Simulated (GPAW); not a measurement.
# O K-edge XANES of HgO (P3_121), part 2 of 3

Aim: the near-edge shape at the O K edge of HgO (P3_121), and what the core hole does to it.

GPAW 26.7.0; X-ray absorption from dipole matrix elements to empty bands, plane-wave PAW LDA.

So far. Step 2 (Ground state of the crystal): The mesh shows a gap of 1.23 eV, so the hole is first treated in a charged cell, without the excited electron. Step 3 (Spectrum without a core hole, O atom 4): Main maxima below 24 eV (height): 3.0 eV (2.88), 6.0 eV (1.94), 9.3 eV (0.61), 11.9 eV (0.58) and 22.1 eV (1.29). A K edge sees empty p states on the absorber.

## Step 5: Spectrum with FCH, O atom 4

The holes are 6.3 Å apart. In GPAW the data set carries the hole's charge, so charge=0 means a charged cell and charge=-1 a neutral one. The excited electron is left out and a uniform background balances the charge. After the field has converged, empty bands are computed with the density fixed and the dipole matrix elements are summed.

xas.py

```python
import numpy as np
from ase import Atoms
from ase.parallel import parprint, paropen
from gpaw import GPAW, PW, FermiDirac, Mixer, MixerDif, setup_paths
from gpaw.test import gen
setup_paths.insert(0, '.')
gen('O', name='fch1s', xcname='LDA', corehole=(1, 0, 1), write_xml=True)
from gpaw.mpi import world
world.barrier()

atoms = Atoms('Hg9O9',
    cell=[[5.42247939, 3.13066994, 0],
     [5.42247939, -3.13066994, 0],
     [0, 0, -8.83536763]],
    scaled_positions=[[0.25324257, 0.25324257, 0.16666667],
     [0.5865759, 0.5865759, 0.16666667],
     [0.91990923, 0.91990923, 0.16666667],
     [0.25324257, 0.49351487, 0.83333333],
     [0.5865759, 0.8268482, 0.83333333],
     [0.91990923, 0.16018153, 0.83333333],
     [0.16018153, 0.91990923, 0.5],
     [0.49351487, 0.25324257, 0.5],
     [0.8268482, 0.5865759, 0.5],
     [0.15313119, 0.15313119, 0.66666667],
     [0.48646452, 0.48646452, 0.66666667],
     [0.81979785, 0.81979785, 0.66666667],
     [0.15313119, 0.69373763, 0.33333333],
     [0.48646452, 0.02707096, 0.33333333],
     [0.81979785, 0.36040429, 0.33333333],
     [0.36040429, 0.81979785, 0],
     [0.69373763, 0.15313119, 0],
     [0.02707096, 0.48646452, 0]],
    pbc=True)
atoms.calc = calc = GPAW(legacy_gpaw=True, mode=PW(500, force_complex_dtype=True), xc='LDA', setups={9: 'fch1s'},
    kpts={'size': (2, 2, 2), 'gamma': True}, occupations=FermiDirac(0.02),
    charge=0, mixer=Mixer(0.1, 5, 50), maxiter=150,
    convergence={'density': 0.0001, 'eigenstates': 1e-6}, txt='scf.txt')
energy = atoms.get_potential_energy() + calc.get_reference_energy()
ef = calc.get_fermi_level()
out = dict(energy=energy, fermi=ef, forces=atoms.get_forces().tolist())
parprint(f'all-electron energy {energy:.4f} eV, Fermi level {ef:.4f} eV')
ev = np.array([[calc.get_eigenvalues(k, s) for k in range(len(calc.get_ibz_k_points()))] for s in range(calc.get_number_of_spins())])
out['homo'], out['lumo'], out['counts'] = ev[ev < ef].max(), ev[ev > ef].min(), sorted(set((ev < ef).sum((0, 2)).tolist()))
out['filled'] = (ev[:, 0] < ef).sum(1).tolist()

from ase.units import Ha
from gpaw.xas import dipole_matrix_elements
nb = int(calc.get_number_of_electrons() / 2) + 181
top, nb = nb, nb + 8 + nb // 12
nscf = calc.fixed_density(kpts={'size': (3, 3, 2), 'gamma': True}, nbands=nb,
    convergence={'bands': top, 'eigenstates': 5e-3}, maxiter=60, txt='nscf.txt')
cell = atoms.cell.array
ops = [cell.T @ U.T @ np.linalg.inv(cell.T) for U in nscf.wfs.kd.symmetry.op_scc]
filled = [108]  # bands filled in the ground state, by spin
E = np.arange(-6, 34, 0.1)
fwhm = np.interp(E, [4, 25], [0.9, 3.5])
Y, X, zero, highest = 0, 0, 1e9, 1e9
for spin in range(nscf.get_number_of_spins()):
    wfs = nscf.wfs
    mine = wfs.bd.get_slice()  # this rank's bands
    A = dipole_matrix_elements(wfs.setups[9])
    eps = np.zeros((wfs.kd.nibzkpts, nb))
    d = np.zeros((3, A.shape[1], wfs.kd.nibzkpts, nb), complex)
    for kpt in wfs.kpt_u:
        if kpt.s == spin and 9 in kpt.P_ani:
            eps[kpt.k, mine] = kpt.eps_n * Ha
            d[:, :, kpt.k, mine] = (kpt.weight * wfs.nspins / 2) ** 0.5 * np.inner(A, kpt.P_ani[9])
    world.sum(eps)
    world.sum(d)
    T = np.einsum('amkn,bmkn->abkn', d, d.conj()).real
    T = sum(np.einsum('ai,ijkn,bj->abkn', R, T, R) for R in ops) / len(ops)
    empty = np.ones_like(eps, bool) & (np.arange(nb) >= filled[spin])
    zero, highest = min(zero, eps[empty].min()), min(highest, eps[:, top - 1].min())
    lines = [(eps, T, empty)] if spin == 0 else lines + [(eps, T, empty)]
for eps, T, empty in lines:
    f = np.einsum('aakn->akn', T).reshape(3, -1)
    x = eps.ravel() - zero
    w = np.interp(x, E, fwhm) / 2.35482
    g = np.exp(-0.5 * ((E[:, None] - x) / w) ** 2) / (w * (2 * np.pi) ** 0.5)
    Y = Y + (f * empty.ravel()) @ g.T
    X = X + (f * ~empty.ravel()) @ g.T
out.update(E=E.round(2).tolist(), xas=Y.tolist(), xes=X.tolist(), zero=zero, valid=highest - zero, nk=len(eps), nb=nb)
for i in range(0, len(E), 10):
    parprint(f'{E[i]:7.2f}', *(f'{v:10.3e}' for v in Y[:, i]))
import json
with paropen('out.json', 'w') as f:
    json.dump(out, f)
```

The run is started by

```sh
OMP_NUM_THREADS=1 mpirun -n 4 gpaw python xas.py
```

Numbers of over 12 decimals in the logs are rounded to 6 here.

The log of the run:

```text
Input parameters:
  convergence: {density: 0.0001,
                eigenstates: 1e-06}
  kpts: {gamma: True,
         size: (2, 2, 2)}
  maxiter: 150
  mixer: {backend: pulay,
          beta: 0.1,
          method: separate,
          nmaxold: 5,
          weight: 50}
  mode: {ecut: 500.0,
         force_complex_dtype: True,
         name: pw}
  occupations: {fixmagmom: False,
                name: fermi-dirac,
                width: 0.02}
  setups: {9: fch1s}

Initialize ...

[... PAW data sets ...]

Reference energy: -4813485.155604  # eV

Spin-paired calculation

[... convergence settings ...]
Symmetries present (total): 1
  [... symmetry matrices ...]

8 k-points: 2 x 2 x 2 Monkhorst-Pack grid + [1/4,1/4,1/4]
8 k-points in the irreducible part of the Brillouin zone
       k-points in crystal coordinates                weights
   0:     0.00000000    0.00000000    0.00000000          1/8
   1:     0.00000000    0.00000000    0.50000000          1/8
   2:     0.00000000    0.50000000    0.00000000          1/8
   3:     0.00000000    0.50000000    0.50000000          1/8
   4:     0.50000000    0.00000000    0.00000000          1/8
   5:     0.50000000    0.00000000    0.50000000          1/8
   6:     0.50000000    0.50000000    0.00000000          1/8
   7:     0.50000000    0.50000000    0.50000000          1/8

Wave functions: Plane wave expansion
  Cutoff energy: 500.000 eV
  Number of coefficients (min, max): 7592, 7689
  Pulay-stress correction: 0.000000 eV/Ang^3 (de/decut=0.000000)
  Using FFTW library
  Wavefunction extrapolation:
    Improved wavefunction reuse through dual PAW basis

Occupation numbers: Fermi-Dirac:
  width: 0.0200  # eV

Eigensolver
   Davidson(niter=2)

Densities:
  Coarse grid: 35*35*48 grid
  Fine grid: 70*70*96 grid
  Total Charge: 1.000000

Density mixing:
  Method: separate
  Backend: pulay
  Linear mixing parameter: 0.1
  old densities: 5
  Width of damping distribution: 1.1
  Damping of long wavelength oscillations: 50

[... Hamiltonian set-up ...]
Number of atoms: 18
Number of atomic orbitals: 144
Number of bands in calculation: 134
Number of valence electrons: 216
Bands to converge: occupied

... initialized

Initializing position-dependent things.

Density initialized from atomic densities
Creating initial wave functions:
  134 bands from LCAO basis set

                O

          O        O
           Hg       Hg       Hg
            O        O

               Og      Hg

        O        Hg       O
                    Hg
              Hg       Hg

Atomic positions and initial magnetic moments

Positions:
   0 Hg     2.746405    0.000000   -1.472561    ( 0.0000,  0.0000,  0.0000)
   1 Hg     6.361391    0.000000   -1.472561    ( 0.0000,  0.0000,  0.0000)
   2 Hg     9.976378    0.000000   -1.472561    ( 0.0000,  0.0000,  0.0000)
   3 Hg     4.049277   -0.752213   -7.362806    ( 0.0000,  0.0000,  0.0000)
   4 Hg     7.664263   -0.752213   -7.362806    ( 0.0000,  0.0000,  0.0000)
   5 Hg     5.856770    2.378457   -7.362806    ( 0.0000,  0.0000,  0.0000)
   6 Hg     5.856770   -2.378457   -4.417684    ( 0.0000,  0.0000,  0.0000)
[...]
15 O      6.399622   -1.438210    0.000000    ( 0.0000,  0.0000,  0.0000)
  16 O      4.592129    1.692460    0.000000    ( 0.0000,  0.0000,  0.0000)
  17 O      2.784636   -1.438210    0.000000    ( 0.0000,  0.0000,  0.0000)

Unit cell:
           periodic     x           y           z      points  spacing
  1. axis:    yes    5.422479    3.130670    0.000000    35     0.1549
  2. axis:    yes    5.422479   -3.130670    0.000000    35     0.1549
  3. axis:    yes    0.000000    0.000000   -8.835368    48     0.1841

  Lengths:   6.261340   6.261340   8.835368
  Angles:   90.000000  90.000000  60.000000

Effective grid spacing dv^(1/3) = 0.1721

iter:   1  -119.177045
iter:   2  -104.929399   -1.01  -1.13
iter:   3   -95.948901   -1.01  -1.24
iter:   4   -93.842659   -1.19  -1.41
iter:   5   -93.541919   -2.48  -1.60
iter:   6   -93.686517   -2.30  -1.79
iter:   7   -93.470490   -2.93  -2.34
iter:   8   -93.458857   -3.73  -2.58
iter:   9   -93.448656c  -3.83  -2.65
iter:  10   -93.447641c  -4.40  -2.87
iter:  11   -93.446292c  -4.35  -3.00
iter:  12   -93.445840c  -5.20  -3.28
iter:  13   -93.445646c  -5.52  -3.42
iter:  14   -93.445572c  -6.12c -3.70
iter:  15   -93.445556c  -6.79c -4.03c

Converged after 15 iterations.

Dipole moment: (13.664664, -0.000000, -0.199277) |e|*Ang

Energy contributions relative to reference atoms: (reference = -4813485.155604)

Kinetic:       +199.175779
Potential:     -177.771958
External:        +0.000000
XC:             -94.171096
Entropy (-ST):   -0.000000
Local:          -20.678281
SIC:             +0.000000
--------------------------
Free energy:    -93.445556
Extrapolated:   -93.445556

Showing only first 2 kpts
 Kpt  Band  Eigenvalues  Occupancy
  0   106      3.73295    2.00000
  0   107      3.74720    2.00000
  0   108      4.89334    0.00000
  0   109      6.83672    0.00000

  1   106      3.77462    2.00000
  1   107      3.83841    2.00000
  1   108      5.37158    0.00000
[...]
Fermi level: 4.32415

Gap: 1.055 eV
Transition (v -> c):
  (s=0, k=1, n=107, [0.00, 0.00, 0.50]) -> (s=0, k=0, n=108, [0.00, 0.00, 0.00])
Direct/indirect transitions are different
Direct gap: 1.146 eV
Transition at: (s=0, k=0, n=107, [0.00, 0.00, 0.00])

Forces in eV/Ang:
  0 Hg   -0.01927   -0.00000    0.00000
  1 Hg    0.02491   -0.00000    0.00000
  2 Hg    0.00065   -0.00000    0.00000
  3 Hg    0.19333   -0.05295   -0.29810
  4 Hg    0.06717    0.33089   -0.38662
  5 Hg   -0.83266   -0.76434   -1.44920
  6 Hg   -0.83266    0.76434    1.44920
[...]
15 O     0.29160    0.27791    0.28495
 16 O     0.31490    0.49115    0.24502
 17 O     0.10581    0.47221    0.23783
Scalar-relativistic atomic LDA calculation for O (Oxygen, Z=8)
Core hole in 1s state (1s occupation: 1.0)
300 radial gridpoints.
|------------------------------------------------|
|------------------------------------------------|
[... the atom generator's iteration count ...]

Energy contributions:
-------------------------
Kinetic:      +54.046737
XC:            -5.876031
Potential:   -102.458324
-------------------------
Total:        -54.287618

state      eigenvalue         ekin         rmax
-----------------------------------------------
1s^1.0 :   -21.731873    30.611423        0.127
2s^2.0 :    -1.594915     4.066245        0.801
2p^4.0 :    -1.067100     3.825706        0.682
-----------------------------------------------
(units: Bohr and Hartree)

Generating PAW setup
Kinetic energy of the core from tauc = 30.636371
Cutoffs:
rc(s)=1.300
rc(p)=1.130
rc(d)=1.170
rc(vbar)=1.300
rc(comp)=1.260
rc(nct)=1.300

Kinetic energy of the core states: 30.611423
Charge: 1.0
Core electrons: 1.0
Valence electrons: 6.0
Pseudo-core charge: 0.000198
Shape function alpha=6.299
Pseudo-electron charge 5.280306
state    eigenvalue         norm
--------------------------------
2s(2) :    -1.594915     1.065643
*s    :    -0.594915
2p(4) :    -1.067100     0.787205
*p    :    -0.067100
*d    :     0.000000
--------------------------------

Diagonalizing with gridspacing h=0.050

state   all-electron     PAW
-------------------------------
2s:      -1.594915    -1.596334
2p:      -1.067100    -1.073375
*d:                   -0.060686
*f:                   -0.013559
-------------------------------
all-electron energy -4813578.6012 eV, Fermi level 4.3241 eV
[...]
31.00  3.728e-05  4.114e-05  4.511e-05
  32.00  3.802e-05  4.012e-05  4.939e-05
  33.00  3.739e-05  3.882e-05  5.454e-05
```

The job ended after 3 min (4 MPI ranks of Intel Xeon Platinum 8488C (Sapphire Rapids), shared host; peak memory 0.57 GiB).

The O K spectrum, O atom 4, full core hole (charged cell) (energy from the lowest empty level; intensity scaled to a mean of 1 over the first 20 eV; polarised curves are means over the symmetry-equivalent atoms):

```csv
E (eV),isotropic,ε ⊥ c,ε ∥ c
-2.0,0.00,0.00,0.00
-0.5,0.07,0.10,0.00
1.0,1.69,1.71,1.65
2.5,2.40,1.77,3.66
4.0,1.05,0.89,1.36
5.5,1.31,1.36,1.21
7.0,0.70,0.62,0.86
8.5,0.49,0.52,0.43
10.0,0.52,0.49,0.58
11.5,0.60,0.43,0.93
13.0,0.54,0.45,0.71
14.5,0.66,0.67,0.64
16.0,0.74,0.79,0.62
17.5,0.96,1.11,0.66
19.0,1.22,1.38,0.91
20.5,1.36,1.50,1.09
22.0,1.39,1.46,1.25
23.5,1.03,1.00,1.09
25.0,0.67,0.63,0.75
26.5,0.56,0.52,0.64
28.0,0.57,0.51,0.69
29.5,0.63,0.58,0.71
31.0,0.68,0.65,0.75
```

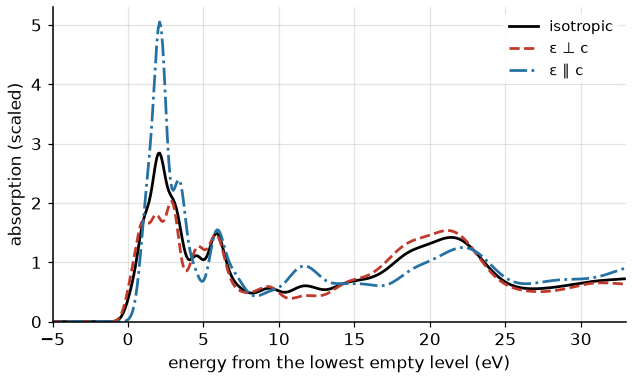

The O K edge, O atom 4, full core hole (charged cell): main maxima at 2.1, 5.9 and 21.4 eV.

Main maxima below 24 eV (height): 2.1 eV (2.84), 4.5 eV (1.11), 5.9 eV (1.49), 9.4 eV (0.56), 11.8 eV (0.60) and 21.4 eV (1.42). 

The hole costs E(hole) − E(ground) = 528.42 eV, and the lowest empty level of the hole cell on the spectrum's mesh lies at 4.89 eV, which puts the zero at 533.31 eV. One term is added: -8.83 eV, since the hole is spin-paired here and a spin-polarised one costs that much less in the free atom (computed apart). The photon energy is then 524.48 eV. The functional and the charged cell's background leave an error in such absolute values: in the free atom LDA prices this hole 4.1 eV below PBE (computed apart), and PBE is itself good to a few eV.

## Step 6: Spectrum with HCH, O atom 4

The holes are 6.3 Å apart. The data set carries half a charge, which charge=0 leaves uncompensated but for the background. Half a hole is Slater's transition state, a compromise that weakens the attraction. After the field has converged, empty bands are computed with the density fixed and the dipole matrix elements are summed.

Changed against the first core-hole run: core hole from full to half.

xas.py, as its differences from that of step 5:

```diff
@@ -6,3 +6,3 @@
 setup_paths.insert(0, '.')
-gen('O', name='fch1s', xcname='LDA', corehole=(1, 0, 1), write_xml=True)
+gen('O', name='hch1s', xcname='LDA', corehole=(1, 0, 0.5), write_xml=True)
 from gpaw.mpi import world
@@ -33,3 +33,3 @@
     pbc=True)
-atoms.calc = calc = GPAW(legacy_gpaw=True, mode=PW(500, force_complex_dtype=True), xc='LDA', setups={9: 'fch1s'},
+atoms.calc = calc = GPAW(legacy_gpaw=True, mode=PW(500, force_complex_dtype=True), xc='LDA', setups={9: 'hch1s'},
     kpts={'size': (2, 2, 2), 'gamma': True}, occupations=FermiDirac(0.02),
```

The log of the run:

```text
Input parameters:
  convergence: {density: 0.0001,
                eigenstates: 1e-06}
  kpts: {gamma: True,
         size: (2, 2, 2)}
  maxiter: 150
  mixer: {backend: pulay,
          beta: 0.1,
          method: separate,
          nmaxold: 5,
          weight: 50}
  mode: {ecut: 500.0,
         force_complex_dtype: True,
         name: pw}
  occupations: {fixmagmom: False,
                name: fermi-dirac,
[...]
*p    :     0.332066
*d    :     0.000000
--------------------------------

Diagonalizing with gridspacing h=0.050

state   all-electron     PAW
-------------------------------
2s:      -1.207218    -1.208471
2p:      -0.667934    -0.672941
*d:                    0.000894
*f:                    0.033554
-------------------------------
all-electron energy -4813850.5165 eV, Fermi level 4.3869 eV
[...]
32.00  4.082e-05  4.366e-05  5.216e-05
  33.00  3.978e-05  4.214e-05  5.792e-05
[key lines of the parts left out:]
Converged after 15 iterations.
Dipole moment: (13.911565, -0.000000, -0.101954) |e|*Ang
Free energy:    -79.945293
Fermi level: 4.38694
```

Wall time 3.2 min (4 MPI ranks); peak memory 0.57 GiB; 13 min of CPU time.

```csv
E (eV),first run,this run
-2.0,0.00,0.00
-1.0,0.00,0.00
0.0,0.38,0.32
1.0,1.69,1.37
2.0,2.83,2.31
3.0,2.06,2.70
4.0,1.05,1.53
5.0,1.04,1.19
6.0,1.46,1.69
7.0,0.70,0.82
8.0,0.49,0.53
9.0,0.54,0.57
10.0,0.52,0.50
11.0,0.54,0.53
12.0,0.60,0.58
13.0,0.54,0.52
14.0,0.61,0.57
15.0,0.69,0.60
16.0,0.74,0.62
17.0,0.86,0.70
18.0,1.07,0.86
19.0,1.22,1.01
20.0,1.31,1.14
21.0,1.41,1.28
22.0,1.39,1.33
23.0,1.18,1.17
24.0,0.89,0.89
25.0,0.67,0.66
26.0,0.57,0.55
27.0,0.55,0.52
28.0,0.57,0.52
29.0,0.61,0.54
30.0,0.65,0.57
31.0,0.68,0.59
32.0,0.71,0.61
```

The scaled spectrum changes by 19 % r.m.s. The highest intensity below 16 eV goes from 2.1 eV (2.84) to 2.6 eV (2.94).

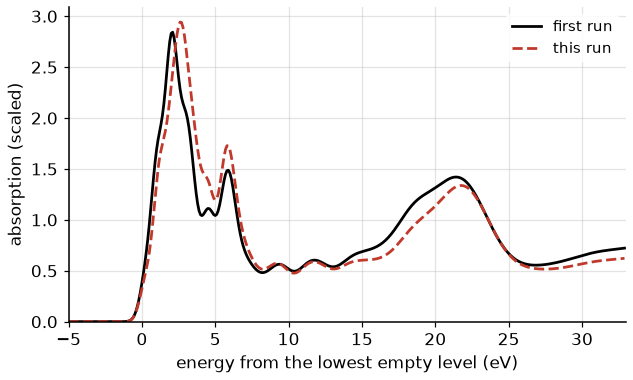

The effect of the change (core hole from full to half).

(Continued in part 3 of 3.)

[Banner, clock and machine lines of the logs are left out without a mark of their own.]

[Logs are printed without paths, hosts, clocks, repeated set-up lines and the standing remarks that a program may print on its own settings, such as how far it seeks lower states.]

[Hosts, paths, dates, database ids (printed as entryN), source tags and the programs' standing remarks are cut or masked in the printed files.]

[Lists of maxima count a maximum above −3 eV only where it reaches 4 % of the highest in the window and stands out from its surroundings by 2 % of it (1.5 % where it reaches 55 %); shoulders and weaker maxima are passed over, and of the rest the first, up to two pre-edge ones and the few strongest are named.]
